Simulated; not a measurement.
# ZrO2 (P2_1/c): the r2SCAN gap against the k mesh of the density

Aim: see how gap, energy and time of ZrO2 (P2_1/c) follow the k mesh of the density.

Main program and level: unnamed code; DFT, r2SCAN, plane waves, PAW.

### Step 1. Set-up

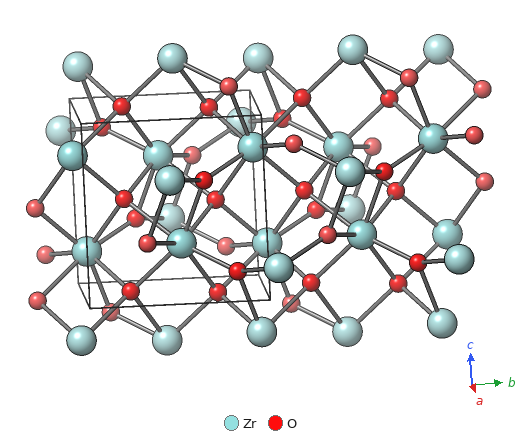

The cell as given, slightly off an axis (zirconium light teal, oxygen red). 1×2×1 cells are drawn. Some periodic images of atoms are drawn too.

The cell and positions come from the Crystallography Open Database and are kept as given unless a step says otherwise. The default PAW set here is soft_2. Its files were made with PBE.

### Step 2. k mesh of the density: 2×2×2

input.yaml

```yaml
crystal:
  lattice:
    - [5.1487, 0.0, 0.0]
    - [0.0, 5.2023, 0.0]
    - [-0.8477618041, 0.0, 5.2551587544]
  atoms:
    - { symbol: Zr, position: [0.2762, 0.0397, 0.209] }
    - { symbol: Zr, position: [0.7238, 0.5397, 0.291] }
    - { symbol: Zr, position: [0.7238, 0.9603, 0.791] }
    - { symbol: Zr, position: [0.2762, 0.4603, 0.709] }
    - { symbol: O, position: [0.449, 0.7559, 0.4792] }
    - { symbol: O, position: [0.551, 0.2559, 0.0208] }
    - { symbol: O, position: [0.551, 0.2441, 0.5208] }
    - { symbol: O, position: [0.449, 0.7441, 0.9792] }
    - { symbol: O, position: [0.0694, 0.3315, 0.3463] }
    - { symbol: O, position: [0.9306, 0.8315, 0.1537] }
    - { symbol: O, position: [0.9306, 0.6685, 0.6537] }
    - { symbol: O, position: [0.0694, 0.1685, 0.8463] }
kpoints:
  mp_grid: { grid: [2, 2, 2] }
  band_path:
    path:
      - [0.0, 0.0, 0.0]
      - [0.0, 0.5, 0.0]
      - [0.0, 0.5, 0.5]
      - [0.0, 0.0, 0.5]
      - [-0.5, 0.0, 0.5]
      - [-0.5, 0.5, 0.5]
      - [-0.5, 0.5, 0.0]
      - [-0.5, 0.0, 0.0]
    npoints: 1
hamiltonian:
  xc: r2scan
scf:
  occupations: { method: fixed }
  n_extra_bands: 8
output:
  eigenvalues: true
  forces: true
  stress: true
  write_density: true
  write_potential: true
  elf: true
  volumetric_format: npy
```

Run with:

```bash
$ dft run input.yaml --threads 3 --pin off --max-ram 92160MiB --backend cuda --events-out ev --progress --plain --runs-dir out --devices 1 --max-vram 13GiB
```

Numbers of over 12 decimals in the logs are rounded to 6 here.

Log:

```text
scf.n_extra_bands = 8 over 48 filled bands (N_el = 96.0): the run solves 56 bands
GPUs: using 1 of 1 available (devices: 1).
Engine: dft, x86_64-unknown-linux-gnu
Pseudopotentials: kind: paw
Pseudopotential: Zr, paw, valence charge 12, recommended cutoff 500 eV (meta_gga), Zr.paw
Pseudopotential: O, paw, valence charge 6, recommended cutoff 500 eV (meta_gga), O.paw
Functional definition: r2SCAN
  parameter k0 = 0.174
  parameter k1 = 0.065
  parameter a1 = 4.9479
  exchange = r2scan_x(k0 = k0, k1 = k1, a1 = a1)
  correlation = r2scan_c
device memory: the entry about to start is reckoned to put 3.9 GiB on a device that reports 49.2 GiB free (of which the cap on the GPU budget leaves the run 13.0 GiB)
GPU FFT provider: cuFFT
GPU libraries: cuBLAS 13.8.2, cuFFT 12.4.0, cuSOLVER 12.3.4
Crystal: 12 atoms, lattice volume = 140.760 Å³
Basis set: ecut = 500 eV, 3617 PW (Γ), exchange–correlation on 160×160×160 points (64 copies of the dense FFT grid, shifted against one another)
Bands: 56, of which v1, the nominal top of the filled ones, is band 48 counted from 1 (47 counted from 0)
Symmetry: 4 space group operations
Space group: P21/c (ITA 14), of the structure as read, at distance tolerance 5.2e-5 Å
k-points: 8
Non-local potential: Zr, projectors of the file, l = 0: 3, l = 1: 2, l = 2: 2, l = 3: 2
Non-local potential: O, projectors of the file, l = 0: 2, l = 1: 2, l = 2: 1
PAW form: soft (Blöchl's): semilocal exchange-correlation on the pseudo side does not see the compensation charge
PAW frozen core: Zr, regenerated for the run's functional (the file was generated under x = pbe(κ = 0.804, μ = 0.219515), c = pbe(β = 0.066725))
PAW frozen core: O, regenerated for the run's functional (the file was generated under x = pbe(κ = 0.804, μ = 0.219515), c = pbe(β = 0.066725))
PAW one-centre angular grid: Zr, 590 points (default); XC on 160 Gauss nodes
PAW one-centre angular grid: O, 302 points (default); XC on 160 Gauss nodes
Initial density: superposition of atomic densities (neutral atoms: chi_scale 0, normalization atom), corrected by the library's trained network
Initial wavefunctions: pseudopotential atomic-orbital guess
GPU buffer pool allocated for 64000 grid points (all kernels)
GPU transforms: local potential and band sums: pruned to the plane-wave sphere, on 40×40×40
Functional: x = r2scan, c = r2scan; τ floored in thin density (d = 2e-4 eV/Å³)
SCF iter   1: F=—  HF=-21352.643631 eV  |F-HF|=—  |Δ(HF+E_count)|=         —  Δρ=1.43e-2  dr2=3.48e-1  dr2_τ=7.45e-1  ethr=1.77e-3  ⟨swp⟩=4.9  Hψ=1415  notcnv=0  defer=47
preconditioner: auto → Resta (q_TF=auto, 2.560 Å⁻¹)  ε∞=3.9  [insulator: Δε(μ)=4.483 eV  Ē_g=17.334 eV  n_scr=34 (ndim 8)  ℏωp=29.4 eV  f_vac=0.028  ε∞_Penn≈3.9]
SCF iter   2: F=—  HF=-21352.872336 eV  |F-HF|=—  |Δ(HF+E_count)|=   2.29e-1  Δρ=6.63e-3  dr2=2.67e-2  dr2_τ=1.33e-2  ethr=3.63e-4  ⟨swp⟩=2.0  Hψ=796  notcnv=0  defer=43
SCF iter   3: F=—  HF=-21352.871894 eV  |F-HF|=—  |Δ(HF+E_count)|=   4.42e-4  Δρ=2.81e-3  dr2=5.82e-3  dr2_τ=7.73e-4  ethr=2.78e-5  ⟨swp⟩=3.0  Hψ=819  notcnv=0  defer=48
SCF iter   4: F=—  HF=-21352.872080 eV  |F-HF|=—  |Δ(HF+E_count)|=   1.86e-4  Δρ=4.94e-4  dr2=2.04e-4  dr2_τ=4.24e-5  ethr=6.06e-6  ⟨swp⟩=2.1  Hψ=781  notcnv=0  defer=48
SCF iter   5: F=—  HF=-21352.872017 eV  |F-HF|=—  |Δ(HF+E_count)|=   6.31e-5  Δρ=2.18e-4  dr2=5.86e-5  dr2_τ=1.03e-5  ethr=2.12e-7  ⟨swp⟩=2.0  Hψ=675  notcnv=0  defer=45
SCF iter   6: F=—  HF=-21352.871985 eV  |F-HF|=—  |Δ(HF+E_count)|=   3.17e-5  Δρ=5.35e-5  dr2=3.64e-6  dr2_τ=3.40e-7  ethr=6.10e-8  ⟨swp⟩=2.0  Hψ=648  notcnv=0  defer=29
SCF iter   7: F=—  HF=-21352.871986 eV  |F-HF|=—  |Δ(HF+E_count)|=   6.60e-7  Δρ=2.81e-5  dr2=1.13e-6  dr2_τ=7.21e-8  ethr=3.79e-9  ⟨swp⟩=2.1  Hψ=735  notcnv=0  defer=29
SCF iter   8: F=-21352.871986 eV  HF=-21352.871986 eV  |F-HF|=6.31e-9  |Δ(HF+E_count)|=   1.65e-7  Δρ=3.78e-6  dr2=1.82e-8  dr2_τ=1.53e-9  ethr=1.04e-10  ⟨swp⟩=16.1  Hψ=3923  notcnv=0
SCF 1 converged in 8 iterations: F = -21352.871986 eV  dr2 = 1.82e-8
[...]
device memory: the entry about to start is reckoned to put 2.3 GiB on a device that reports 53.6 GiB free (of which the cap on the GPU budget leaves the run 13.0 GiB)
NSCF: frozen V_eff on 8 k-points
SCF converged after 8 iterations
Free energy (F): -21352.871986 eV
Harris-Foulkes:  -21352.871986 eV  (|F-HF|=6.31e-9)
Internal energy: -21352.871986 eV  (E = F + TS)
E sigma→0 (E₀):  -21352.871986 eV
Fermi energy:    10.200587 eV
--- Per-component energies (eV) ---
  E_band       = -442.390390
  E_kinetic    = 2757.214509
  E_local      = -5078.705113  (includes V_loc(G=0)·N_el)
  E_nonlocal   = 678.242741
  E_hartree    = 1706.681753
  E_xc         = -1221.663223
  E_vxc        = -1704.974574  (∫ρ·V_xc dr)
  E_paw        = -13158.546068  (= ΣΔE_a)
  E_vpaw       = -611.517782  (= ΣTr[D̂ρ^β])
  E_aug_tail   = 0.008201  (compensation charges beyond the density's cutoff)
  E_vtau       = 103.970570  (kinetic-family band-sum trace: ∫τ·v_τ [+ j·A + Jᵃ·Aᵃ] dr)
  E_ewald      = -7035.190292
  E_core_change = -0.914494  (= ΣΔE_core)
  E_smearing   = -0.000000  (= −TS)
  E_closure    = 0.000000  (closes the sum)
  Σ components = -21352.871986   (vs F -21352.871986, Δ=0.00e0)
--- Forces (eV/Å), atoms counted from 1 ---
  atom   1  Zr    -0.06252325     0.10149417     0.05142163
  atom   2  Zr     0.06252325     0.10149417    -0.05142163
  atom   3  Zr     0.06252325    -0.10149417    -0.05142163
  atom   4  Zr    -0.06252325    -0.10149417     0.05142163
  atom   5  O      0.00220805     0.10962575    -0.04075958
  atom   6  O     -0.00220805     0.10962575     0.04075958
  atom   7  O     -0.00220805    -0.10962575     0.04075958
  atom   8  O      0.00220805    -0.10962575    -0.04075958
  atom   9  O     -0.02979445     0.00037833    -0.03861399
  atom  10  O      0.02979445     0.00037833     0.03861399
  atom  11  O      0.02979445    -0.00037833     0.03861399
  atom  12  O     -0.02979445    -0.00037833    -0.03861399
  max |Σ_I F_I| component: 1.73e-17 eV/Å
--- Stress (GPa, compression-positive) ---
        1.256246      -0.000000      -0.406853
       -0.000000       1.773558       0.000000
       -0.406850       0.000000       1.378915
  P = ⅓ Tr σ = 1.4696 GPa (14.696 kbar)
--- Band table (eV; the first three rows and the last of 8) ---
  k-point 0: bands = [... 44 lower, 9.5878, 9.6843, 9.9743, 10.2006, 14.7244, 15.0989, 15.3461, 15.6368, ... 4 higher]
  k-point 1: bands = [... 44 lower, 9.4184, 9.4184, 9.7336, 9.7336, 14.9371, 14.9371, 15.2588, 15.2588, ... 4 higher]
  k-point 2: bands = [... 44 lower, 9.3775, 9.3775, 9.7569, 9.7569, 15.2165, 15.2165, 15.6075, 15.6075, ... 4 higher]
  k-point 7: bands = [... 44 lower, 9.1817, 9.1817, 9.4967, 9.4967, 14.7831, 14.7831, 15.3301, 15.3301, ... 4 higher]
```

The job ended after 10 s (1 × NVIDIA H100 80GB HBM3 (shared by 6 runs) with 3 threads of AMD EPYC 7R13 (Zen 3), shared host; peak memory 1.1 GiB; 5.5 s of CPU time).

Numbers from this step:

| Quantity | Value |
| --- | --- |
| pressure | 1.470 GPa |
| gap | 4.162 eV |
| valence top at | Γ |
| conduction bottom at | Y_2 |
| least direct gap | 4.231 eV |

The gap is indirect, with the least direct gap 0.07 eV higher.

### Step 3. k mesh of the density: 4×4×4 (the default)

Changes to input.yaml since step 2:

```diff
@@ -19,3 +19,3 @@
 kpoints:
-  mp_grid: { grid: [2, 2, 2] }
+  mp_grid: { grid: [4, 4, 4] }
   band_path:
@@ -26,7 +26,10 @@
       - [0.0, 0.0, 0.5]
+      - [0.0, 0.0, 0.0]
       - [-0.5, 0.0, 0.5]
       - [-0.5, 0.5, 0.5]
+      - [0.0, 0.5, 0.0]
       - [-0.5, 0.5, 0.0]
       - [-0.5, 0.0, 0.0]
-    npoints: 1
+      - [0.0, 0.0, 0.0]
+    npoints: 10
 hamiltonian:
@@ -34,3 +37,3 @@
 scf:
-  occupations: { method: fixed }
+  occupations: { method: fermi_dirac, width: 0.02 }
   n_extra_bands: 8
```

Log:

```text
[...]
GPUs: using 1 of 1 available (devices: 1).
[...]
GPU FFT provider: cuFFT
GPU libraries: cuBLAS 13.8.2, cuFFT 12.4.0, cuSOLVER 12.3.4
Crystal: 12 atoms, lattice volume = 140.760 Å³
Basis set: ecut = 500 eV, 3617 PW (Γ), exchange–correlation on 160×160×160 points (64 copies of the dense FFT grid, shifted against one another)
[...]
k-point 0: bands = [... 44 lower, 9.5841, 9.6806, 9.9702, 10.1963, 14.7237, 15.0982, 15.3453, 15.6362, ... 4 higher]
  k-point 1: bands = [... 44 lower, 9.5595, 9.6099, 9.7998, 9.9595, 14.7839, 15.1073, 15.1230, 15.5481, ... 4 higher]
  k-point 2: bands = [... 44 lower, 9.4151, 9.4151, 9.7296, 9.7296, 14.9362, 14.9362, 15.2580, 15.2580, ... 4 higher]
  k-point 29: bands = [... 44 lower, 9.1780, 9.1780, 9.4928, 9.4928, 14.7822, 14.7822, 15.3296, 15.3296, ... 4 higher]
[key lines of the parts left out:]
SCF converged after 8 iterations
Free energy (F): -21352.900710 eV
Fermi energy:    12.280281 eV
P = ⅓ Tr σ = 1.4154 GPa (14.154 kbar)
```

The job ended after 8.4 s (1 × NVIDIA H100 80GB HBM3 (shared by 6 runs) with 3 threads; peak memory 1.2 GiB; 14 s of CPU time).

This step gave:

```
pressure             : 1.415 GPa
gap                  : 4.165 eV
valence top at       : Γ
conduction bottom at : Y_2
least direct gap     : 4.235 eV
```

The gap is 4.165 eV, +0.003 eV from the run before at this level.

### Step 4. k mesh of the density: 8×8×8

Changes to input.yaml since step 3:

```diff
@@ -19,3 +19,3 @@
 kpoints:
-  mp_grid: { grid: [4, 4, 4] }
+  mp_grid: { grid: [8, 8, 8] }
   band_path:
@@ -26,10 +26,7 @@
       - [0.0, 0.0, 0.5]
-      - [0.0, 0.0, 0.0]
       - [-0.5, 0.0, 0.5]
       - [-0.5, 0.5, 0.5]
-      - [0.0, 0.5, 0.0]
       - [-0.5, 0.5, 0.0]
       - [-0.5, 0.0, 0.0]
-      - [0.0, 0.0, 0.0]
-    npoints: 10
+    npoints: 1
 hamiltonian:
@@ -37,3 +34,3 @@
 scf:
-  occupations: { method: fermi_dirac, width: 0.02 }
+  occupations: { method: fixed }
   n_extra_bands: 8
```

Log:

```text
[...]
GPUs: using 1 of 1 available (devices: 1).
[...]
GPU FFT provider: cuFFT
GPU libraries: cuBLAS 13.8.2, cuFFT 12.4.0, cuSOLVER 12.3.4
Crystal: 12 atoms, lattice volume = 140.760 Å³
Basis set: ecut = 500 eV, 3617 PW (Γ), exchange–correlation on 160×160×160 points (64 copies of the dense FFT grid, shifted against one another)
[...]
k-point 0: bands = [... 44 lower, 9.5841, 9.6806, 9.9702, 10.1963, 14.7237, 15.0982, 15.3453, 15.6362, ... 4 higher]
  k-point 1: bands = [... 44 lower, 9.4955, 9.6603, 9.9084, 10.1379, 14.7415, 15.0955, 15.2349, 15.6688, ... 4 higher]
  k-point 2: bands = [... 44 lower, 9.5595, 9.6099, 9.7998, 9.9595, 14.7839, 15.1073, 15.1230, 15.5481, ... 4 higher]
  k-point 169: bands = [... 44 lower, 9.1780, 9.1780, 9.4928, 9.4928, 14.7822, 14.7822, 15.3296, 15.3296, ... 4 higher]
[key lines of the parts left out:]
SCF converged after 8 iterations
Free energy (F): -21352.900712 eV
Fermi energy:    10.196346 eV
P = ⅓ Tr σ = 1.4156 GPa (14.156 kbar)
```

The job ended after 22 s (1 × NVIDIA H100 80GB HBM3 (shared by 6 runs) with 3 threads; peak memory 1.7 GiB).

This step gave:

```
pressure             : 1.416 GPa
gap                  : 4.165 eV
valence top at       : Γ
conduction bottom at : Y_2
least direct gap     : 4.218 eV
```

The gap is 4.165 eV, as in the run before at this level.

### Step 5. The series

Differences are against the last row; a negative gap means that bands overlap, and a run with a band path holds that path's time. Times are wall times on 1 × NVIDIA H100 80GB HBM3 (shared by 6 runs) with 3 threads of AMD EPYC 7R13 (Zen 3), shared host, good to a factor of about two.

```csv
k mesh of the density,gap (eV),direct gap (eV),gap error (eV),energy error (meV/atom),irreducible k,time
2×2×2,4.162,4.231,−0.003,+2.4,8,10 s
4×4×4,4.165,4.235,+0.000,+0.0,30,8.4 s
8×8×8,4.165,4.218,+0.000,+0.0,170,22 s
```

### Step 6. Outcome

```
2×2×2 : 4.162 eV
4×4×4 : 4.165 eV
8×8×8 : 4.165 eV
```

In words: The gap holds to 0.02 eV from 2×2×2 on, the cheapest setting tried. At 2×2×2 the gap is off by −0.003 eV and the energy by +2 meV/atom. The gap is read over the mesh and added points near the edges, so meshes differ mainly through the density and, for a hybrid, the exchange operator.

[Paths, hosts, dates, memory and timing lines, banners, echoed tables and standing remarks are left out of the program output.]

[Logs are printed without paths, hosts, clocks, repeated set-up lines and the standing remarks that a program may print on its own settings, such as how far it seeks lower states.]

[Runs of the session that timed out or met a known fault of the program may be left out.]

[Cells called generated may have been cut or substituted from an entry of the Crystallography Open Database or the Materials Project.]

[Hosts, paths, dates, database ids (printed as entryN), source tags and the programs' standing remarks are cut or masked in the printed files.]
